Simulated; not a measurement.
## TlBr (Pm-3m): thermal expansion from first principles

Wanted: α(T), C_P(T) and B(T) of TlBr in the quasi-harmonic approximation.

Method: DFT RPBE, scalar-relativistic, plane waves, PAW.

### Step 1. Set-up

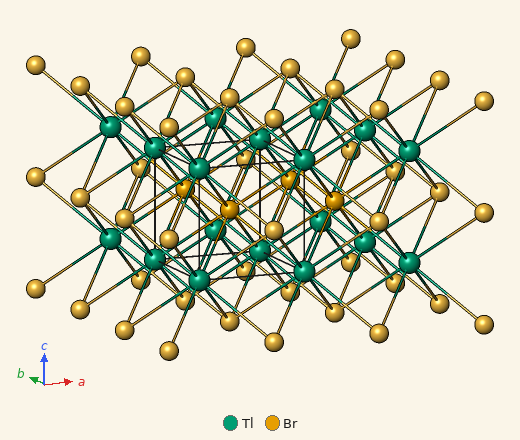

Start, viewed slightly off an axis; thallium teal, bromine orange. 2×2×1 cells are drawn. Some periodic images of atoms are drawn too.

Coordinates:

```cif
data_structure
_symmetry_space_group_name_H-M 'Pm-3m'
_symmetry_Int_Tables_number 221
_cell_length_a 3.9800
_cell_length_b 3.9800
_cell_length_c 3.9800
_cell_angle_alpha 90.000
_cell_angle_beta 90.000
_cell_angle_gamma 90.000
_cell_volume 63.04
loop_
_atom_site_label
_atom_site_type_symbol
_atom_site_symmetry_multiplicity
_atom_site_Wyckoff_symbol
_atom_site_fract_x
_atom_site_fract_y
_atom_site_fract_z
_atom_site_occupancy
Tl1 Tl 1 a 0.00000 0.00000 0.00000 1
Br1 Br 1 b 0.50000 0.50000 0.50000 1
```

### Step 2. A first coarse run

A cheap single point shows whether the cell is a metal or an insulator and how far it is from rest; that sets the k-mesh and the occupations of what follows.

Contents of input.yaml:

```yaml
crystal:
  lattice:
    - [3.98, 0.0, 0.0]
    - [0.0, 3.98, 0.0]
    - [0.0, 0.0, 3.98]
  atoms:
    - { symbol: Tl, position: [0.0, 0.0, 0.0] }
    - { symbol: Br, position: [0.5, 0.5, 0.5] }
kpoints:
  mp_grid: { grid: [4, 4, 4] }
hamiltonian:
  xc: rpbe
scf:
  occupations: { method: gaussian, width: 0.1 }
  lower_state_search: "off"
output:
  forces: true
  stress: true
  eigenvalues: true
```

Command:

```bash
dft run input.yaml --threads 8 --pin off --max-ram 16384MiB --backend cpu --events-out ev --progress --plain --runs-dir out
```

Numbers of over 12 decimals in the logs are rounded to 6 here.

The log of the run:

```text
Engine: dft, aarch64-unknown-linux-gnu
Pseudopotentials: kind: paw
Pseudopotential: Tl, paw, valence charge 13, recommended cutoff 420 eV (normal), Tl.paw
Pseudopotential: Br, paw, valence charge 7, recommended cutoff 420 eV (normal), Br.paw
Functional definition: RPBE
  parameter kappa = 0.804
  parameter beta = 0.066725
  exchange = rpbe_x(kappa = kappa, mu = beta*pi^2/3)
  correlation = pbe_c(beta = beta)
Crystal: 2 atoms, lattice volume = 63.045 Å³
Basis set: ecut = 420 eV, 1237 PW (Γ), exchange–correlation on 54×54×54 points (8 copies of the dense FFT grid, shifted against one another)
Bands: 14, of which v1, the nominal top of the filled ones, is band 10 counted from 1 (9 counted from 0)
Symmetry: 48 space group operations
Space group: Pm-3m (ITA 221), of the structure as read, at distance tolerance 4.0e-5 Å
k-points: 10 of 64
Non-local potential: Tl, projectors of the file, l = 0: 2, l = 1: 2, l = 2: 2, l = 3: 1
Non-local potential: Br, projectors of the file, l = 0: 2, l = 1: 2, l = 2: 2
PAW form: soft (Blöchl's): semilocal exchange-correlation on the pseudo side does not see the compensation charge
PAW frozen core: Tl, regenerated for the run's functional, and the local potential with it (the file was generated under x = pbe(κ = 0.804, μ = 0.219515), c = pbe(β = 0.066725))
PAW frozen core: Br, regenerated for the run's functional, and the local potential with it (the file was generated under x = pbe(κ = 0.804, μ = 0.219515), c = pbe(β = 0.066725))
PAW one-centre angular grid: Tl, 590 points (default); XC on 64 Gauss nodes
PAW one-centre angular grid: Br, 110 points (default); XC on 64 Gauss nodes
Initial density: superposition of atomic densities (neutral atoms: chi_scale 0, normalization atom), corrected by the library's trained network
Initial wavefunctions: pseudopotential atomic-orbital guess
Functional: x = rpbe, c = pbe(β = 0.066725)
SCF iter   1: F=—  HF=-14250.252916 eV  |F-HF|=—  |Δ(HF+E_count)|=         —  Δρ=3.00e-3  dr2=9.39e-3  ethr=1.77e-3  ⟨swp⟩=6.1  Hψ=788  notcnv=0
preconditioner: auto → Resta (q_TF=auto, 2.253 Å⁻¹)  ε∞=3.5  [insulator: Δε(μ)=2.017 eV  Ē_g=13.212 eV  σ=0.100 eV  W_gap=1.00  n_scr=18 (ndim 8)  ℏωp=20.9 eV  f_vac=0.000  D(μ)=0.00/eV (n_scr^D=0)  ε∞_Penn≈3.5]
SCF iter   2: F=—  HF=-14250.250751 eV  |F-HF|=—  |Δ(HF+E_count)|=   2.16e-3  Δρ=1.07e-3  dr2=5.91e-4  ethr=4.69e-5  ⟨swp⟩=2.8  Hψ=318  notcnv=0
SCF iter   3: F=—  HF=-14250.250783 eV  |F-HF|=—  |Δ(HF+E_count)|=   3.18e-5  Δρ=5.05e-4  dr2=1.50e-4  ethr=2.95e-6  ⟨swp⟩=2.1  Hψ=232  notcnv=0
SCF iter   4: F=—  HF=-14250.250858 eV  |F-HF|=—  |Δ(HF+E_count)|=   7.55e-5  Δρ=1.53e-4  dr2=2.22e-5  ethr=7.52e-7  ⟨swp⟩=2.8  Hψ=236  notcnv=0
SCF iter   5: F=—  HF=-14250.250877 eV  |F-HF|=—  |Δ(HF+E_count)|=   1.87e-5  Δρ=2.67e-5  dr2=7.31e-7  ethr=1.11e-7  ⟨swp⟩=2.0  Hψ=216  notcnv=0
SCF iter   6: F=-14250.250878 eV  HF=-14250.250878 eV  |F-HF|=1.53e-8  |Δ(HF+E_count)|=   1.03e-6  Δρ=2.84e-6  dr2=4.26e-9  ethr=5.00e-10  ⟨swp⟩=7.0  Hψ=773  notcnv=0
SCF 1 converged in 6 iterations: F = -14250.250878 eV  dr2 = 4.26e-9
  greatest PAW one-centre occupation: 0.967 electrons in one spin orbital (limit 2), on the Tl atom at site 0 (counted from 0), in its partial waves of l = 2
SCF converged after 6 iterations
Free energy (F): -14250.250878 eV
Harris-Foulkes:  -14250.250878 eV  (|F-HF|=1.53e-8)
Internal energy: -14250.250878 eV  (E = F + TS)
E sigma→0 (E₀):  -14250.250878 eV
Fermi energy:    6.293042 eV
--- Per-component energies (eV) ---
  E_band       = -39.154686
  E_kinetic    = 465.487726
  E_local      = -1222.329248  (includes V_loc(G=0)·N_el)
  E_nonlocal   = 387.326881
  E_hartree    = 428.018519
  E_xc         = -497.146683
  E_vxc        = -245.729608  (∫ρ·V_xc dr)
  E_paw        = -12428.697003  (= ΣΔE_a)
  E_vpaw       = -279.948068  (= ΣTr[D̂ρ^β])
  E_aug_tail   = 0.000033  (compensation charges beyond the density's cutoff)
  E_ewald      = -1382.950630
  E_core_change = 0.039525  (= ΣΔE_core)
  E_smearing   = -0.000000  (= −TS)
  E_closure    = 0.000000  (closes the sum)
  Σ components = -14250.250878   (vs F -14250.250878, Δ=0.00e0)
--- Forces (eV/Å), atoms counted from 1 ---
  atom   1  Tl    -0.00000000     0.00000000     0.00000000
  atom   2  Br     0.00000000     0.00000000    -0.00000000
  max |Σ_I F_I| component: 5.59e-31 eV/Å
--- Stress (GPa, compression-positive) ---
        3.331357       0.000000       0.000000
        0.000000       3.331357       0.000000
        0.000000       0.000000       3.331357
  P = ⅓ Tr σ = 3.3314 GPa (33.314 kbar)
--- Band table (eV; the first three rows and the last of 10) ---
  k-point 0: bands = [... 6 lower, 0.7136, 3.9966, 3.9966, 3.9966, 12.4365, 12.4365, 12.5943, 12.5943]
  k-point 1: bands = [... 6 lower, 0.2504, 4.2274, 4.2274, 4.3935, 9.4783, 11.8544, 11.8544, 12.8087]
  k-point 2: bands = [... 6 lower, -0.1881, 4.4855, 4.4855, 5.2937, 7.2924, 11.1389, 11.1389, 13.4178]
  k-point 9: bands = [... 6 lower, 2.5673, 3.3853, 3.3853, 3.3853, 7.5549, 7.5549, 7.5549, 18.2665]
```

The job ended after 0.4 s (8 threads of Arm Neoverse V1, shared host; peak memory 0.32 GiB).

A gap read on the k-mesh alone can miss the band edges.

This step gave:

```yaml
pressure: 3.331 GPa
gap_on_the_k_mesh: 1.999 eV
volume_per_atom: 31.52 Å³/atom
```

The start is under 3.3 GPa at this level and looks like an insulator or semiconductor on this mesh.

### Step 3. Relaxation

The vibrations must be taken about the equilibrium of this functional, not about the starting cell, so the structure is relaxed.

input.yaml, the sections that differ from step 2:

```yaml
kpoints:
  mp_grid: { grid: [8, 8, 8] }
scf:
  occupations: { method: gaussian, width: 0.02 }
  lower_state_search: "off"
relax:
  adjacent_minimum: "off"
  f_tol: 0.005
  max_steps: 80
  cell: { stress_tol: 0.05 }
# crystal, hamiltonian, output: as in step 2
```

The log of the run:

```text
[...]
Crystal: 2 atoms, lattice volume = 63.045 Å³
Basis set: ecut = 420 eV, 1237 PW (Γ), exchange–correlation on 54×54×54 points (8 copies of the dense FFT grid, shifted against one another)
Bands: 14, of which v1, the nominal top of the filled ones, is band 10 counted from 1 (9 counted from 0)
Symmetry: 48 space group operations
[...]
k-points: 35 of 512
[...]
SCF iter   1: F=—  HF=-14250.263073 eV  |F-HF|=—  |Δ(HF+E_count)|=         —  Δρ=2.71e-3  dr2=7.15e-3  ethr=1.77e-3  ⟨swp⟩=6.7  Hψ=2860  notcnv=0
[...]
SCF iter   6: F=-14250.261430 eV  HF=-14250.261430 eV  |F-HF|=1.76e-8  |Δ(HF+E_count)|=   8.52e-7  Δρ=3.05e-6  dr2=6.04e-9  ethr=5.00e-10  ⟨swp⟩=6.9  Hψ=2577  notcnv=0
SCF 1 converged in 6 iterations: F = -14250.261430 eV  dr2 = 6.04e-9
[...]
relax step   1: F+E_penalty+E_count = -14250.26143016 eV  Δ(F+E_penalty+E_count) = +0.000e0 eV  max|allowed force component| = 4.602e-30 eV/Å  Δτ_max = 0.0000 Å  P = +3.213 GPa  Ω = 63.045 Å³  (6 SCF iters, dr2 threshold 1.00e-7 eV, accepted)
Crystal: 2 atoms, lattice volume = 68.165 Å³
Basis set: ecut = 420 eV, 1357 PW (Γ), exchange–correlation on 54×54×54 points (8 copies of the dense FFT grid, shifted against one another)
[...]
iter 1 solved again at ethr=6.07e-5 eV; its pass at ethr=3.10e-3 eV (dr2=1.21e-2 eV) is discarded
[...]
SCF iter   6: F=-14250.331886 eV  HF=-14250.331886 eV  |F-HF|=2.60e-8  |Δ(HF+E_count)|=   6.18e-7  Δρ=3.78e-6  dr2=9.65e-9  ethr=1.00e-9  ⟨swp⟩=5.4  Hψ=2294  notcnv=0
SCF 2 converged in 6 iterations: F = -14250.331886 eV  dr2 = 9.65e-9
relax step   2: F+E_penalty+E_count = -14250.33188615 eV  Δ(F+E_penalty+E_count) = -7.046e-2 eV  max|allowed force component| = 4.026e-31 eV/Å  Δτ_max = 0.0000 Å  P = +1.377 GPa  Ω = 68.165 Å³  energy of the carried Pulay correction = -7.300e-4 eV  (6 SCF iters, dr2 threshold 2.00e-7 eV, accepted)
Crystal: 2 atoms, lattice volume = 72.584 Å³
Basis set: ecut = 420 eV, 1365 PW (Γ), exchange–correlation on 54×54×54 points (8 copies of the dense FFT grid, shifted against one another)
[...]
SCF iter   6: F=-14250.353882 eV  HF=-14250.353882 eV  |F-HF|=1.22e-8  |Δ(HF+E_count)|=   1.46e-7  Δρ=2.84e-6  dr2=5.22e-9  ethr=1.00e-9  ⟨swp⟩=5.0  Hψ=2282  notcnv=0
SCF 3 converged in 6 iterations: F = -14250.353882 eV  dr2 = 5.22e-9
relax step   3: F+E_penalty+E_count = -14250.35388170 eV  Δ(F+E_penalty+E_count) = -2.200e-2 eV  max|allowed force component| = 1.019e-30 eV/Å  Δτ_max = 0.0000 Å  P = +0.322 GPa  Ω = 72.584 Å³  energy of the carried Pulay correction = -1.290e-3 eV  (6 SCF iters, dr2 threshold 2.00e-7 eV, accepted)
[...]
relax step   4: F+E_penalty+E_count = -14250.35537395 eV  Δ(F+E_penalty+E_count) = -1.492e-3 eV  max|allowed force component| = 5.161e-31 eV/Å  Δτ_max = 0.0000 Å  P = -0.010 GPa  Ω = 74.377 Å³  energy of the carried Pulay correction = -1.502e-3 eV  (5 SCF iters, dr2 threshold 2.00e-7 eV, accepted)
Basis set: ecut = 420 eV, 1419 PW (Γ), exchange–correlation on 60×60×60 points (8 copies of the dense FFT grid, shifted against one another)
[...]
SCF iter   1: F=—  HF=-14250.356266 eV  |F-HF|=—  |Δ(HF+E_count)|=         —  Δρ=1.49e-4  dr2=2.78e-6  ethr=6.11e-6  ⟨swp⟩=2.5  Hψ=4107  notcnv=0
eigensolver tolerance schedule: the retry pair's looser diagonalisation over-reported the residual by 437.79 of it (diagonalisation noise at 6.35 of the residual, at the tolerance the schedule requests for it); recorded, not acted on — ethr = c·dr2/N_el stays at c = 1.0e-1
[...]
SCF iter   2: F=—  HF=-14250.356300 eV  |F-HF|=—  |Δ(HF+E_count)|=   3.46e-5  Δρ=7.51e-5  dr2=5.85e-7  ethr=1.39e-8  ⟨swp⟩=3.0  Hψ=1047  notcnv=0
[...]
SCF iter   6: F=-14250.356318 eV  HF=-14250.356318 eV  |F-HF|=2.55e-11  |Δ(HF+E_count)|=  3.07e-10  Δρ=1.63e-7  dr2=1.85e-11  ethr=1.00e-12  ⟨swp⟩=6.1  Hψ=2380  notcnv=0
SCF 5 converged in 6 iterations: F = -14250.356318 eV  dr2 = 1.85e-11
[...]
relax step   5: F+E_penalty+E_count = -14250.35631796 eV  Δ(F+E_penalty+E_count) = -9.440e-4 eV  max|allowed force component| = 1.046e-30 eV/Å  Δτ_max = 0.0000 Å  P = -0.023 GPa  Ω = 74.377 Å³  stress off target by 2.28e-2 GPa  SCF on the basis re-selected at this cell (its energy is not comparable with the rows above)  (6 SCF iters)
basis re-selected at this cell: Δ(F+E_penalty+E_count) = -9.440e-4 eV, ΔP = -0.013 GPa vs the last step (what re-selecting the basis moved, of the pressure what is left beyond the Pulay correction that the steps carried, after the strain that the cell walked since its last selection, with what the two solves' SCF thresholds leave and, on support functions, any second-order correction that the steps lacked; it is no measure of the basis error at this ecutwfc). The dense FFT grid was sized anew with the basis: this SCF ran on 30×30×30 points, the steps before it on 27×27×27, so part of this shift can come from that change (see relax.cell in the input reference). [rest of the remark cut]
SCF converged after 6 iterations
Free energy (F): -14250.356318 eV
[...]
Internal energy: -14250.356318 eV  (E = F + TS)
E sigma→0 (E₀):  -14250.356318 eV
Fermi energy:    4.481699 eV
[...]
--- Stress (GPa, compression-positive) ---
       -0.022752      -0.000000       0.000000
       -0.000000      -0.022752       0.000000
        0.000000       0.000000      -0.022752
  P = ⅓ Tr σ = -0.0228 GPa (-0.228 kbar)
--- Band table (eV; the first three rows and the last of 35) ---
  k-point 0: bands = [... 6 lower, -0.9654, 2.6269, 2.6269, 2.6269, 10.0249, 10.0249, 10.0249, 10.8468]
  k-point 1: bands = [... 6 lower, -1.0193, 2.6555, 2.6728, 2.6728, 8.9063, 9.8916, 9.8916, 10.9466]
  k-point 2: bands = [... 6 lower, -1.1570, 2.7884, 2.7884, 2.7963, 7.4115, 9.5649, 9.5649, 11.2367]
  k-point 34: bands = [... 6 lower, 0.4416, 2.1221, 2.1221, 2.1221, 6.1242, 6.1242, 6.1242, 15.3749]
--- Relaxed structure (4 steps of the walk, 4 accepted, 1 SCFs on fresh bases) ---
  F+E_penalty+E_count = -14250.35631796 eV   max|allowed force component| = 1.046e-30 eV/Å   (the final SCF, on the basis selected at the relaxed cell)
  cell:  # Å, volume = 74.3774 Å³
    - [4.205461, 0, 0]
    - [0, 4.205461, 0]
    - [0, 0, 4.205461]
  atoms:
    - { symbol: Tl, position: [0, 0, 0] }
    - { symbol: Br, position: [0.5, 0.5, 0.5] }
```

The job ended after 2.3 s (8 threads; peak memory 0.4 GiB; 14 s of CPU time).

Step by step:

```csv
step,energy less that of the first step (eV),largest force component (eV/Å),pressure (GPa),volume (Å³)
1,0.0000,0.0000,3.21,63.04
2,-0.0705,0.0000,1.38,68.16
3,-0.0925,0.0000,0.32,72.58
4,-0.0939,0.0000,-0.01,74.38
5*,-0.0949,0.0000,-0.02,74.38
```

Relaxation steps marked * repeat the geometry before them on a plane-wave basis chosen anew for their cell, so energy and pressure can jump there.

Forces are held to the 48 operations that the run works with; a distortion that breaks them can't arise in this run.

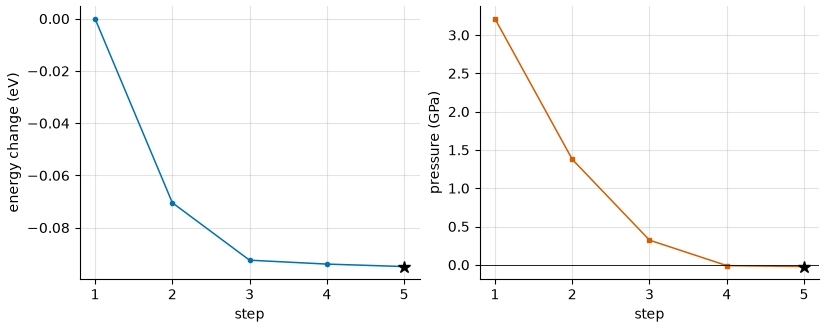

Energy and pressure along the relaxation. Stars mark steps on a basis chosen anew.

```
conventional cell, symmetrised  before  after   change
                         a (Å)   3.980  4.205   +5.7 %
                         b (Å)   3.980  4.205   +5.7 %
                         c (Å)   3.980  4.205   +5.7 %
              volume (Å³/atom)   31.52  37.19  +18.0 %
```

Final coordinates:

```xyz
2
Lattice="4.2055 0.0000 0.0000 0.0000 4.2055 0.0000 0.0000 0.0000 4.2055" Properties=species:S:1:pos:R:3 pbc="T T T"
Tl    0.0000    0.0000    0.0000
Br    2.1027    2.1027    2.1027
```

This step gave:

```yaml
pressure: -0.02275 GPa
gap_on_the_k_mesh: 2.391 eV
volume_per_atom: 37.19 Å³/atom
```

The relaxation ends with a pressure of -0.02 GPa.

### Step 4. A second relaxation

The relaxation is run once more from where the first one ended, as the script does after a large change of volume or of the gap, with mesh and occupations reviewed.

input.yaml, the sections that differ from step 3:

```yaml
crystal:
  lattice:
    - [4.2054606243, 0.0, 0.0]
    - [0.0, 4.2054606243, 0.0]
    - [0.0, 0.0, 4.2054606243]
  atoms:
    - { symbol: Tl, position: [0.0, 0.0, 0.0] }
    - { symbol: Br, position: [0.5, 0.5, 0.5] }
kpoints:
  mp_grid: { grid: [6, 6, 6] }
# hamiltonian, scf, output, relax: as in step 3
```

The log of the run:

```text
[...]
Crystal: 2 atoms, lattice volume = 74.377 Å³
Basis set: ecut = 420 eV, 1419 PW (Γ), exchange–correlation on 60×60×60 points (8 copies of the dense FFT grid, shifted against one another)
Bands: 14, of which v1, the nominal top of the filled ones, is band 10 counted from 1 (9 counted from 0)
Symmetry: 48 space group operations
[...]
k-points: 20 of 216
[...]
k-point 19: bands = [... 6 lower, 0.4414, 2.1224, 2.1224, 2.1224, 6.1242, 6.1242, 6.1242, 15.3751]
--- Relaxed structure (1 steps of the walk, 1 accepted, 1 SCFs on fresh bases) ---
[...]
cell:  # Å, volume = 74.3774 Å³
    - [4.2054606243, 0.0, 0.0]
    - [0.0, 4.2054606243, 0.0]
    - [0.0, 0.0, 4.2054606243]
  atoms:
    - { symbol: Tl, position: [0.0, 0.0, 0.0] }
    - { symbol: Br, position: [0.5, 0.5, 0.5] }
[key lines of the parts left out:]
SCF converged after 5 iterations
Free energy (F): -14250.356142 eV
Fermi energy:    4.481851 eV
P = ⅓ Tr σ = -0.0207 GPa (-0.207 kbar)
```

Run time: 0.87 s. Hardware: 8 threads; peak memory 0.37 GiB.

Little changed from the start: no atom moved by 0.005 Å and no cell edge by 0.1 %.

Numbers from this step:

* pressure: -0.02070 GPa

### Step 5. Relaxing to small residual forces and stress

The thresholds are tightened for a last relaxation ahead of the phonons, and where mesh or smearing change with them the cell follows.

input.yaml, the sections that differ from step 4:

```yaml
scf:
  occupations: { method: fixed }
  lower_state_search: "off"
relax:
  adjacent_minimum: "off"
  f_tol: 0.001
  max_steps: 60
  cell: { stress_tol: 0.01 }
# crystal, kpoints, hamiltonian, output: as in step 4
```

The log of the run:

```text
[...]
Crystal: 2 atoms, lattice volume = 74.377 Å³
Basis set: ecut = 420 eV, 1419 PW (Γ), exchange–correlation on 60×60×60 points (8 copies of the dense FFT grid, shifted against one another)
Bands: 14, of which v1, the nominal top of the filled ones, is band 10 counted from 1 (9 counted from 0)
Symmetry: 48 space group operations
[...]
k-points: 20 of 216
[...]
k-point 19: bands = [... 6 lower, 0.4607, 2.1333, 2.1333, 2.1333, 6.1372, 6.1372, 6.1372, 15.4008]
--- Relaxed structure (3 steps of the walk, 3 accepted, 1 SCFs on fresh bases) ---
[...]
cell:  # Å, volume = 74.2577 Å³
    - [4.203205, 0.0, 0.0]
    - [0.0, 4.203205, 0.0]
    - [0, 0.0, 4.203205]
  atoms:
    - { symbol: Tl, position: [0, 0, 0] }
    - { symbol: Br, position: [0.500000, 0.500000, 0.500000] }
[key lines of the parts left out:]
SCF converged after 9 iterations
Free energy (F): -14250.356156 eV
Fermi energy:    3.303698 eV
P = ⅓ Tr σ = -0.0000 GPa (-0.000 kbar)
```

The job ended after 1.4 s (8 threads; peak memory 0.37 GiB; 7.6 s of CPU time).

Little changed from the start: no atom moved by 0.005 Å and no cell edge by 0.1 %.

This step gave:

- pressure: -4.57e-5 GPa
- gap on the k-mesh: 2.388 eV
- volume per atom: 37.13 Å³/atom

The residual pressure is -4.6e-5 GPa, small enough for phonons.

(Part 1 of 3 ends here.)

[Logs are printed without paths, hosts, clocks, repeated set-up lines and the standing remarks that a program may print on its own settings, such as how far it seeks lower states.]

[Hosts, paths, dates, database ids (printed as entryN), source tags and the programs' standing remarks are cut or masked in the printed files.]

[A step with changed settings may run another functional than the one named; its input shows which.]
